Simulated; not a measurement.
# IrOsRu: single-point calculation

The run: single-point calculation of IrOsRu (P3m1, 3 atoms in the cell). Method and program: DFT, PBEsol, plane waves, PAW, spin-polarised.

The structure derives from a Materials Project entry. Figures and captions count atoms from 1; the log counts them from 0 in places.

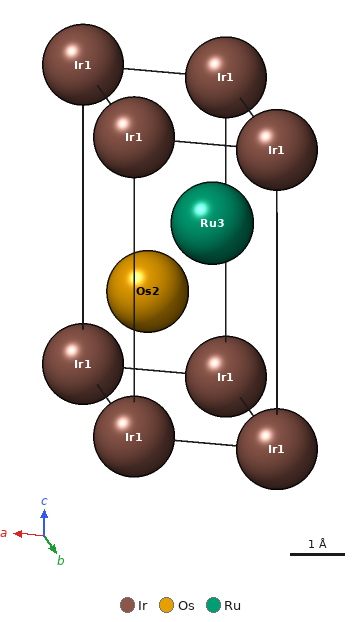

*The structure (spheres-only view of the cell of the calculation, seen at an oblique angle; atoms are numbered from 1 in the order of the input). An atom can appear more than once, as a periodic image.*

## The input
```yaml
crystal:
  lattice:
    - [2.727256100818, 1.077350320915e-10, 0.0]
    - [-1.363628050502, 2.361873065881, 0.0]
    - [0.0, 0.0, 6.6735153205]
  atoms:
    - { symbol: Ir, position: [0.0, 0.0, 0.000769] }
    - { symbol: Os, position: [0.6666666666667, 0.3333333333333, 0.338124] }
    - { symbol: Ru, position: [0.3333333333333, 0.6666666666667, 0.661107] }
basis:
  ecutwfc: 420
  ecutrho_ratio: 4
kpoints:
  mp_grid: { grid: [14, 14, 6] }
hamiltonian:
  xc: pbesol
scf:
  occupations: { method: tetrahedron }
  initial_density: { chi_scale: 0.0 }
output:
  forces: true
  stress: true
  write_density: true
  write_potential: true
  elf: true
  volumetric_format: npy
magnetization:
  spin_polarized: true
```

Launched with:
```bash
dft run input.yaml --threads 4 --pin off --max-ram 9216MiB --backend cpu --events-out ev --progress --plain --runs-dir out
```

## The program's output
```
Warning: output.forces, output.stress, relax.cell or npt_langevin: where a Kohn–Sham band that disperses or a degenerate level is filled in part under the method tetrahedron, the forces or the stress that this run publishes need not agree with its energy (scf.occupations.method in the input reference, under Limitations); prefer a smearing scheme for the forces or the stress
band count auto-derived: 34 (N_el = 49.0; filled up to band 25; 30 by the electrons, moments and atoms)
Engine: dft, aarch64-unknown-linux-gnu
Pseudopotentials: kind: paw
Pseudopotential: Ir, paw, valence charge 17, recommended cutoff 420 eV (normal), Ir.paw
Pseudopotential: Os, paw, valence charge 16, recommended cutoff 420 eV (normal), Os.paw
Pseudopotential: Ru, paw, valence charge 16, recommended cutoff 420 eV (normal), Ru.paw
Functional definition: PBEsol
  exchange = pbesol_x
  correlation = pbesol_c
Crystal: 3 atoms, lattice volume = 42.987 Å³
Basis set: ecut = 420 eV, 857 PW (Γ), exchange–correlation on 40×40×90 points (8 copies of the dense FFT grid, shifted against one another)
Bands: 34, of which v1, the nominal top of the filled ones, is band 25 counted from 1 (24 counted from 0)
Symmetry: 6 space group operations
Space group: P3m1 (ITA 156), of the structure as read, at distance tolerance 3.5e-5 Å
k-points: 128 of 1176 (time reversal used)
Non-local potential: Ir, projectors of the file, l = 0: 3, l = 1: 2, l = 2: 2, l = 3: 1
Non-local potential: Os, projectors of the file, l = 0: 3, l = 1: 2, l = 2: 2, l = 3: 1
Non-local potential: Ru, projectors of the file, l = 0: 3, l = 1: 2, l = 2: 2, l = 3: 1
PAW form: soft (Blöchl's): semilocal exchange-correlation on the pseudo side does not see the compensation charge
PAW frozen core: Ir, regenerated for the run's functional, and the local potential with it (the file was generated under x = pbe(κ = 0.804, μ = 0.2195149727645171), c = pbe(β = 0.06672455060314922))
PAW frozen core: Os, regenerated for the run's functional, and the local potential with it (the file was generated under x = pbe(κ = 0.804, μ = 0.2195149727645171), c = pbe(β = 0.06672455060314922))
PAW frozen core: Ru, regenerated for the run's functional, and the local potential with it (the file was generated under x = pbe(κ = 0.804, μ = 0.2195149727645171), c = pbe(β = 0.06672455060314922))
PAW one-centre angular grid: Ir, 590 points (default); XC on 64 Gauss nodes
PAW one-centre angular grid: Os, 590 points (default); XC on 64 Gauss nodes
PAW one-centre angular grid: Ru, 590 points (default); XC on 64 Gauss nodes
Initial density: superposition of atomic densities (chi_scale 0, normalization cell)
Initial wavefunctions: pseudopotential atomic-orbital guess
Functional: x = pbesol(κ = 0.804, μ = 0.12345679012345678), c = pbesol(β = 0.046)
SCF iter   1: F=—  HF=-28868.125731 eV  |F-HF|=—  |Δ(HF+E_count)|=         —  Δρ=6.54e-2 (↑6.54e-2 ↓6.54e-2)  dr2=1.52e1  dr2_m=0.00e0  M=0.000 μB ∫|m|=0.000 μB  β_m=0.30  ethr=3.10e-3  ⟨swp⟩=4.9  Hψ=15321  notcnv=0
preconditioner: auto → Kerker (q_TF=auto, 2.788 Å⁻¹)  [metal: no gap  n_scr=10 (ndim 8)  ℏωp=28.3 eV  f_vac=0.000]
spin=Collinear: Kerker preconditioning applied to the charge; magnetization (m = ρ↑ − ρ↓) channel mixes plain (no charge-response kernel on spin).
SCF iter   2: F=—  HF=-28866.814763 eV  |F-HF|=—  |Δ(HF+E_count)|=    1.31e0  Δρ=2.72e-2 (↑2.72e-2 ↓2.72e-2)  dr2=1.23e0  dr2_m=0.00e0  M=0.000 μB ∫|m|=0.000 μB  β_m=0.34  ethr=3.10e-3  ⟨swp⟩=2.4  Hψ=7894  notcnv=0  defer=422
SCF iter   3: F=—  HF=-28862.922853 eV  |F-HF|=—  |Δ(HF+E_count)|=    3.89e0  Δρ=8.97e-2 (↑7.66e-2 ↓8.97e-2)  dr2=3.69e-1  dr2_m=2.67e0  M=4.532 μB ∫|m|=4.532 μB  ethr=2.51e-3  ⟨swp⟩=2.0  Hψ=4606  notcnv=0  defer=422
Mixer restart at iter 3: flushing history
SCF iter   4: F=—  HF=-28865.809976 eV  |F-HF|=—  |Δ(HF+E_count)|=         —  Δρ=6.70e-2 (↑6.70e-2 ↓4.81e-2)  dr2=4.80e-1  dr2_m=1.22e0  M=1.284 μB ∫|m|=1.310 μB  β_m=0.34  ethr=7.52e-4  ⟨swp⟩=3.7  Hψ=16625  notcnv=0  defer=635
SCF iter   5: F=—  HF=-28866.039380 eV  |F-HF|=—  |Δ(HF+E_count)|=   2.29e-1  Δρ=5.01e-2 (↑5.01e-2 ↓3.79e-2)  dr2=2.32e-1  dr2_m=7.23e-1  M=0.976 μB ∫|m|=1.002 μB  β_m=0.65  ethr=7.52e-4  ⟨swp⟩=2.2  Hψ=12041  notcnv=0  defer=816
SCF iter   6: F=—  HF=-28866.411541 eV  |F-HF|=—  |Δ(HF+E_count)|=   3.72e-1  Δρ=5.57e-3 (↑5.57e-3 ↓5.57e-3)  dr2=2.31e-2  dr2_m=9.65e-3  M=0.123 μB ∫|m|=0.152 μB  β_m=0.80  ethr=4.74e-4  ⟨swp⟩=2.1  Hψ=13689  notcnv=0  defer=808
SCF iter   7: F=—  HF=-28866.418182 eV  |F-HF|=—  |Δ(HF+E_count)|=   6.64e-3  Δρ=5.03e-3 (↑2.30e-3 ↓5.03e-3)  dr2=5.00e-2  dr2_m=2.27e-3  M=0.050 μB ∫|m|=0.070 μB  β_m=0.80  ethr=4.71e-5  ⟨swp⟩=2.6  Hψ=14257  notcnv=0  defer=745
SCF iter   8: F=—  HF=-28866.416789 eV  |F-HF|=—  |Δ(HF+E_count)|=   1.39e-3  Δρ=1.82e-3 (↑1.82e-3 ↓7.58e-4)  dr2=1.45e-3  dr2_m=5.60e-4  M=0.024 μB ∫|m|=0.037 μB  β_m=0.90  ethr=4.71e-5  ⟨swp⟩=2.0  Hψ=9576  notcnv=0  defer=745
Mixer restart at iter 8: flushing history
SCF iter   9: F=—  HF=-28866.417606 eV  |F-HF|=—  |Δ(HF+E_count)|=         —  Δρ=7.19e-4 (↑7.19e-4 ↓7.19e-4)  dr2=2.80e-3  dr2_m=0.00e0  M=0.000 μB ∫|m|=0.000 μB  β_m=0.90  ethr=2.96e-6  ⟨swp⟩=8.0  Hψ=13228  notcnv=0  defer=86
SCF iter  10: F=—  HF=-28866.417383 eV  |F-HF|=—  |Δ(HF+E_count)|=   2.23e-4  Δρ=1.24e-3 (↑1.24e-3 ↓1.24e-3)  dr2=7.43e-3  dr2_m=0.00e0  M=0.000 μB ∫|m|=0.000 μB  β_m=0.62  ethr=2.96e-6  ⟨swp⟩=2.5  Hψ=7853  notcnv=0  defer=405  recentre
SCF iter  11: F=—  HF=-28866.417249 eV  |F-HF|=—  |Δ(HF+E_count)|=   1.34e-4  Δρ=1.17e-4 (↑1.17e-4 ↓1.17e-4)  dr2=7.93e-5  dr2_m=0.00e0  M=0.000 μB ∫|m|=0.000 μB  β_m=0.48  ethr=2.96e-6  ⟨swp⟩=2.5  Hψ=6387  notcnv=0  defer=405
SCF iter  12: F=—  HF=-28866.417240 eV  |F-HF|=—  |Δ(HF+E_count)|=   8.29e-6  Δρ=2.85e-5 (↑2.85e-5 ↓2.85e-5)  dr2=2.58e-6  dr2_m=0.00e0  M=0.000 μB ∫|m|=0.000 μB  β_m=0.74  ethr=1.62e-7  ⟨swp⟩=2.0  Hψ=4676  notcnv=0  defer=405
SCF iter  13: F=—  HF=-28866.417237 eV  |F-HF|=—  |Δ(HF+E_count)|=   3.49e-6  Δρ=7.76e-6 (↑7.76e-6 ↓7.76e-6)  dr2=3.99e-7  dr2_m=0.00e0  M=0.000 μB ∫|m|=0.000 μB  β_m=0.75  ethr=5.26e-9  ⟨swp⟩=2.1  Hψ=7409  notcnv=0  defer=405
SCF iter  14: F=-28866.417235 eV  HF=-28866.417235 eV  |F-HF|=5.53e-9  |Δ(HF+E_count)|=   1.79e-6  Δρ=1.88e-6 (↑1.88e-6 ↓1.88e-6)  dr2=7.75e-9  dr2_m=0.00e0  M=0.000 μB ∫|m|=0.000 μB  ethr=2.04e-10  ⟨swp⟩=7.7  Hψ=20671  notcnv=0
SCF 1 converged in 14 iterations: F = -28866.417235 eV  dr2 = 7.75e-9
  greatest PAW one-centre occupation: 1.000 electrons in one spin orbital (limit 2), on the Ir atom at site 0 (counted from 0), in its partial waves of l = 0
```

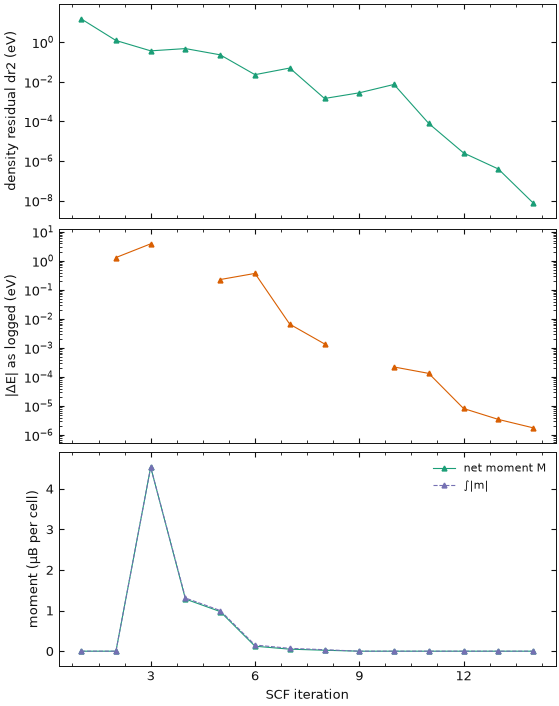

*Convergence of the self-consistent field: density residual dr2, size of the energy change and magnetic moment against the SCF iteration.*

The residual falls unevenly and jumps up by a factor of two or more 2 times on the way down. The net moment starts and ends at 0.0 μB per cell, with excursions between 0.0 and 4.5 on the way, and ∫|m| falls to zero.

```
this state was not tested for a lower state beside it, because cold or Methfessel-Paxton smearing, or corrected tetrahedra, fill the levels in a way that the test cannot read (fill_not_monotonic; see scf.lower_state_search)
SCF converged after 14 iterations
Magnetization: 0.0000 μB (24.5000 up, 24.5000 down)
Absolute magnetization: 0.0000 μB (∫|ρ↑−ρ↓|)
Spin contamination: 0.0000 ħ² per cell (⟨S²⟩ above its minimum at these occupations)
Per-site moments (μB) at R_I (Å): [(0.0, 1.1249931415875167), (0.0, 1.10108881716418), (0.0, 1.10108881716418)]
Free energy (F): -28866.417235 eV
Harris-Foulkes:  -28866.417235 eV  (|F-HF|=5.53e-9)
Internal energy: -28866.417172 eV  (E = F + TS)
E sigma→0 (E₀):  -28866.417235 eV
Entropy (-TS):   -0.000063 eV (-0.021 meV/atom)
Fermi energy:    23.979653 eV
--- Per-component energies (eV) ---
  E_band       = -247.634047
  E_kinetic    = 1695.001879
  E_local      = -3209.132847  (includes V_loc(G=0)·N_el)
  E_nonlocal   = 421.432936
  E_hartree    = 1166.760442
  E_xc         = -719.780856
  E_vxc        = -820.259811  (∫ρ·V_xc dr)
  E_paw        = -21367.523129  (= ΣΔE_a)
  E_vpaw       = -668.198241  (= ΣTr[D̂ρ^β])
  E_aug_tail   = -0.000211  (compensation charges beyond the density's cutoff)
  E_ewald      = -6853.941901
  E_core_change = 0.766514  (= ΣΔE_core)
  E_smearing   = -0.000063  (= −TS)
  E_closure    = 0.000000  (closes the sum)
  Σ components = -28866.417235   (vs F -28866.417235, Δ=0.00e0)
--- Forces (eV/Å), atoms counted from 1 ---
  atom   1  Ir    -0.00000000     0.00000000     0.00183044
  atom   2  Os     0.00000000    -0.00000000     0.10917967
  atom   3  Ru    -0.00000000     0.00000000    -0.11101543
  max |Σ_I F_I| component: 5.32e-6 eV/Å
--- Stress (GPa, compression-positive) ---
      -14.190697      -0.000000       0.000000
       -0.000000     -14.190697       0.000000
        0.000000      -0.000000     -12.437504
  P = ⅓ Tr σ = -13.6063 GPa (-136.063 kbar)
--- Band table (eV; the first three rows and the last of 256) ---
  k-point 0 ↑: bands = ["-68.6277", "-62.4945", "-48.9329", "-25.4642", "-25.1860", "-25.1860", "-21.9533", "-21.4951", "-21.4951", "-18.9536", "-18.5395", "-18.5395", "13.9096", "16.2369", "17.7226", "20.6353", "20.6353", "20.7969", "21.0983", "21.0983", "21.3420", "21.4587", "21.4587", "21.6904", "23.5504", "23.5504", "24.1711", "24.1711", "24.9684", "24.9684", "35.3532", "36.2676", "37.9097", "38.9205"]
  k-point 1 ↑: bands = ["-68.6277", "-62.4945", "-48.9329", "-25.4645", "-25.1860", "-25.1860", "-21.9522", "-21.4951", "-21.4951", "-18.9546", "-18.5395", "-18.5395", "14.0171", "16.1247", "17.6445", "20.4365", "20.6336", "20.6336", "21.1039", "21.1039", "21.1141", "21.5163", "21.5163", "22.5341", "23.4672", "23.4672", "23.9500", "23.9500", "25.2318", "25.2318", "34.2461", "37.2311", "38.1015", "38.3734"]
  k-point 2 ↑: bands = ["-68.6277", "-62.4945", "-48.9329", "-25.4651", "-25.1860", "-25.1860", "-21.9500", "-21.4950", "-21.4950", "-18.9565", "-18.5395", "-18.5395", "14.2922", "15.8218", "17.4869", "20.1511", "20.6184", "20.6184", "20.9593", "21.1651", "21.1651", "21.5991", "21.5991", "23.2590", "23.2590", "23.5539", "23.7246", "23.7246", "25.5785", "25.5785", "32.9548", "37.6221", "38.5919", "38.8027"]
  k-point 127 ↓: bands = ["-68.5817", "-62.4277", "-48.8249", "-25.6318", "-25.5450", "-25.3679", "-22.0839", "-21.9691", "-21.8252", "-19.0615", "-18.9598", "-18.8658", "18.5562", "18.6026", "18.9886", "19.0791", "19.3766", "19.3802", "20.3112", "20.4772", "20.9463", "22.5349", "22.8806", "23.3700", "25.1263", "25.3901", "25.7317", "30.4001", "30.6169", "30.8833", "31.7031", "32.3033", "33.5987", "37.1970"]
```

## File rho_z.tsv
```
# z_ang	rho[e/angstrom^3]	rho_spin[e/angstrom^3]
# format = dft-planar-average/11
# lattice	2.727256101	0.000000000	0.000000000
# lattice	-1.363628051	2.361873066	0.000000000
# lattice	0.000000000	0.000000000	6.673515320
# sites	3
# site	77	0.000000000	0.000000000	0.005131933
# site	76	1.363628050	0.787291022	2.256475694
# site	44	-0.000000000	1.574582044	4.411907693
0.000000	2.191973e0	0.000000e0
0.148300	2.111043e0	0.000000e0
0.296601	1.848231e0	0.000000e0
0.444901	1.432986e0	0.000000e0
0.593201	9.881381e-1	0.000000e0
0.741502	6.480268e-1	0.000000e0
0.889802	4.590381e-1	0.000000e0
1.038102	3.798269e-1	0.000000e0
1.186403	3.671862e-1	0.000000e0
1.334703	4.155222e-1	0.000000e0
1.483003	5.553934e-1	0.000000e0
1.631304	8.324765e-1	0.000000e0
1.779604	1.224406e0	0.000000e0
1.927904	1.623911e0	0.000000e0
2.076205	1.909922e0	0.000000e0
2.224505	2.029765e0	0.000000e0
2.372805	1.982159e0	0.000000e0
2.521106	1.765961e0	0.000000e0
2.669406	1.406032e0	0.000000e0
2.817706	1.001213e0	0.000000e0
2.966007	6.743207e-1	0.000000e0
3.114307	4.845848e-1	0.000000e0
3.262607	4.061043e-1	0.000000e0
3.410908	3.978561e-1	0.000000e0
3.559208	4.635994e-1	0.000000e0
3.707509	6.529203e-1	0.000000e0
3.855809	9.976792e-1	0.000000e0
4.004109	1.441646e0	0.000000e0
4.152410	1.851541e0	0.000000e0
4.300710	2.104892e0	0.000000e0
4.449010	2.157070e0	0.000000e0
4.597311	2.002651e0	0.000000e0
4.745611	1.656131e0	0.000000e0
4.893911	1.200646e0	0.000000e0
5.042212	7.795809e-1	0.000000e0
5.190512	4.977300e-1	0.000000e0
5.338812	3.653623e-1	0.000000e0
5.487113	3.271546e-1	0.000000e0
5.635413	3.467889e-1	0.000000e0
5.783713	4.289065e-1	0.000000e0
5.932014	6.152297e-1	0.000000e0
6.080314	9.508491e-1	0.000000e0
6.228614	1.396818e0	0.000000e0
6.376915	1.822250e0	0.000000e0
6.525215	2.099057e0	0.000000e0
```

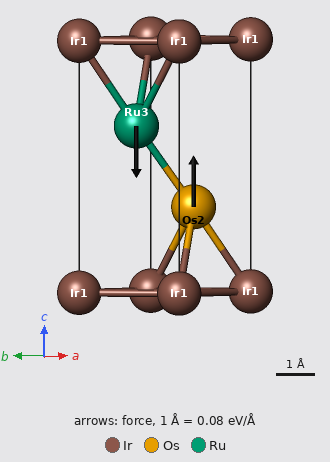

*Forces on the atoms as black arrows (ball-and-stick view of the cell of the calculation, seen at an oblique angle; atoms are numbered from 1 in the order of the input); the smallest are left out.*

The largest act on Ru3 (0.11 eV/Å); Os2 (0.11 eV/Å). The geometry is not a stationary point of this energy.

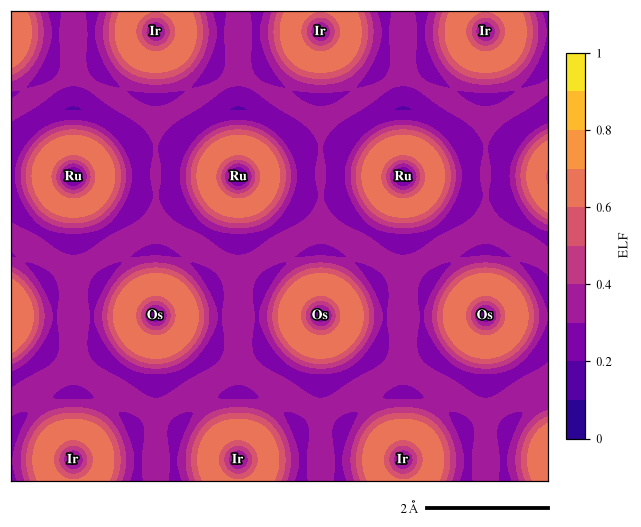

*ELF on the (011̄) plane of the conventional cell.*

Atoms in the plane: Ir, Os and Ru. Os–Ru (2.67 Å): the ELF is about 0.40 at the midpoint. Os–Os (2.73 Å): the ELF is about 0.40 at the midpoint. Ru–Ru (2.73 Å): the ELF is about 0.30 at the midpoint. Ir–Ir (2.73 Å): the ELF is about 0.35 at the midpoint. Ir–Os (2.75 Å): the ELF is about 0.35 at the midpoint. The strong features right at Ir, Os and Ru lie inside the PAW spheres (semicore, d or f shells) and say nothing about bonding. In a PAW calculation such maps are meaningful between the atoms, not at the nuclei.

## Results in brief

- outcome: converged
- space group (tolerance 0.01 Å): P3m1 (156)
- electrons treated: 49
- free energy: −28866.4172 eV
- Fermi energy: 23.980 eV
- net moment of the cell: 0.00 μB
- integrated absolute moment: 0.00 μB
- pressure: −13.61 GPa
- largest force (length of the vector): 0.111 eV/Å
- hardware: 4 threads of Arm Neoverse V2, 24 GiB of memory available, shared host
- wall time: 9.2 s (CPU time 34 s)
- peak memory: 0.55 GiB

## Remarks

Settings chosen away from the usual ones: scf.occupations.width = null, scf.occupations.method = "tetrahedron", magnetization = {"spin_polarized": true}, scf.initial_density.chi_scale = 0.0. The program warns: spin is on but no starting moments are given; the state was not tested for a lower one; forces and stress from tetrahedron occupations may miss the slope of the energy. Spin–orbit coupling is left out, which matters for Ir and Os. The cell is under a tension of 13.6 GPa at this level, so it is not at its equilibrium volume.
